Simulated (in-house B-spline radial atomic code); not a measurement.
# Br⁵⁺: ionisation energy by several methods

How far do functionals differ on the ionisation energy of Br⁵⁺? Each run solves Br⁵⁺ and then the next ion ([Ar] 3d10 4s1).

Method: scalar-relativistic (X2C), several functionals, spin-polarised; spherical all-electron atom at the radial basis limit. Code: in-house B-spline radial atomic code version 1.

## Step 1: The system

```
element       : bromine (Z = 35)
charge        : +5
electrons     : 30
configuration : [Ar] 3d10 4s2
nucleus       : Fermi, rms radius 4.163 fm
```

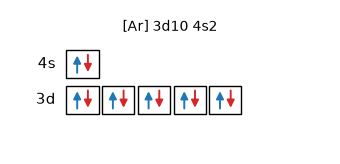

Outer shells as boxes.

Where spins are not typed, each open shell is filled with up spins first.

## Step 2: BP86, a GGA

Input settings:

```ini
Z = 35
electrons = 30.0
configuration = [Ar] 3d10 4s2
hamiltonian = x2c
method = b88,p86
spin_polarised = True
nucleus = fermi
rms_radius = 4.1629
mass_number = 79
atomic_mass = 78.918337574
speed_of_light = 137.035999084
```

## Step 3: OLYP, a GGA

Settings: those of step 2 with these lines changed.

```diff
@@ -4,3 +4,3 @@
 hamiltonian = x2c
-method = b88,p86
+method = optx,lyp
 spin_polarised = True
```

## Step 4: TPSS, a meta-GGA

Settings: those of step 3 with these lines changed.

```diff
@@ -4,3 +4,3 @@
 hamiltonian = x2c
-method = optx,lyp
+method = tpss,tpss
 spin_polarised = True
```

## Step 5: BHandHLYP, a global hybrid

Settings: those of step 4 with these lines changed.

```diff
@@ -4,3 +4,3 @@
 hamiltonian = x2c
-method = tpss,tpss
+method = bhandhlyp
 spin_polarised = True
```

## Step 6: Hartree-Fock

Settings: those of step 5 with these lines changed.

```diff
@@ -4,3 +4,3 @@
 hamiltonian = x2c
-method = bhandhlyp
+method = hf
 spin_polarised = True
```

## Step 7: r2SCAN, a meta-GGA

Settings: those of step 6 with these lines changed.

```diff
@@ -4,3 +4,3 @@
 hamiltonian = x2c
-method = hf
+method = r2scan
 spin_polarised = True
```

## Step 8: LDA (PW92)

Settings: those of step 7 with these lines changed.

```diff
@@ -4,3 +4,3 @@
 hamiltonian = x2c
-method = r2scan
+method = lda,pw
 spin_polarised = True
```

## Step 9: PBEsol, a GGA

Settings: those of step 8 with these lines changed.

```diff
@@ -4,3 +4,3 @@
 hamiltonian = x2c
-method = lda,pw
+method = pbesol
 spin_polarised = True
```

## Step 10: RPBE, a GGA

Settings: those of step 9 with these lines changed.

```diff
@@ -4,3 +4,3 @@
 hamiltonian = x2c
-method = pbesol
+method = rpbe,pbe
 spin_polarised = True
```

**Question.** The tabulated ionisation energy is 87.39 ± 0.025 eV (measured; NIST Atomic Spectra Database). What does each method give, and which comes nearest?

The runs gave:

| method | rung | total energy (hartree) | ΔSCF (eV) | −ε highest (eV) | ΔSCF less tabulated (eV) |
| --- | --- | --- | --- | --- | --- |
| LDA (PW92) | LDA | -2596.1299 | 88.444 | 81.505 (4s up) | +1.054 |
| BP86 | GGA | -2600.2151 | 88.036 | 81.242 (4s up) | +0.646 |
| OLYP | GGA | -2600.6536 | 87.493 | 80.536 (4s up) | +0.103 |
| PBEsol | GGA | -2597.7961 | 87.816 | 81.024 (4s up) | +0.426 |
| RPBE | GGA | -2599.8177 | 87.745 | 80.752 (4s up) | +0.355 |
| TPSS | meta-GGA | -2599.8114 | 87.503 | 80.873 (4s up) | +0.113 |
| r2SCAN | meta-GGA | -2599.8455 | 87.296 | 81.287 (4s up) | -0.094 |
| BHandHLYP | global hybrid | -2599.8841 | 87.429 | 83.901 (4s up) | +0.039 |
| Hartree-Fock | Hartree-Fock | -2598.2465 | 85.311 | 85.536 (4s up) | -2.079 |

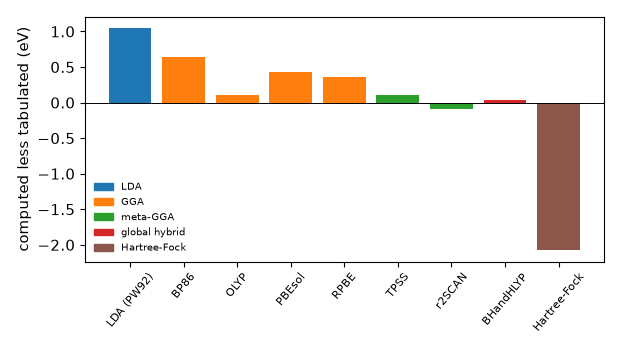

Error of each method against the tabulated value; one colour a rung.

Tables give 87.39 ± 0.025 eV (measured; NIST Atomic Spectra Database) for the ionisation energy. BHandHLYP misses by +0.039 eV, the least, and Hartree-Fock by -2.079 eV (2.4 %), the most. Mean absolute error by rung (exchange-only levels left out): LDA 1.05 eV, GGA 0.38 eV, meta-GGA 0.10 eV, global hybrid 0.04 eV, Hartree-Fock 2.08 eV. Relativistic terms that these runs lack can be as large as the gaps between close methods, so the nearest may be so by luck. Spin-orbit coupling is left out. For the semilocal functionals minus the highest level recovers only 92 to 93 % of their own ΔSCF value, a mark of self-interaction.

**Sources of the measured values.**

NIST Atomic Spectra Database reports: ionisation energy of Br⁵⁺ 87.39 ± 0.025 eV.

Timing: 9 timed runs behind this took 0.21 to 0.37 s of wall time each (median 0.25 s), on one thread (processor not recorded).
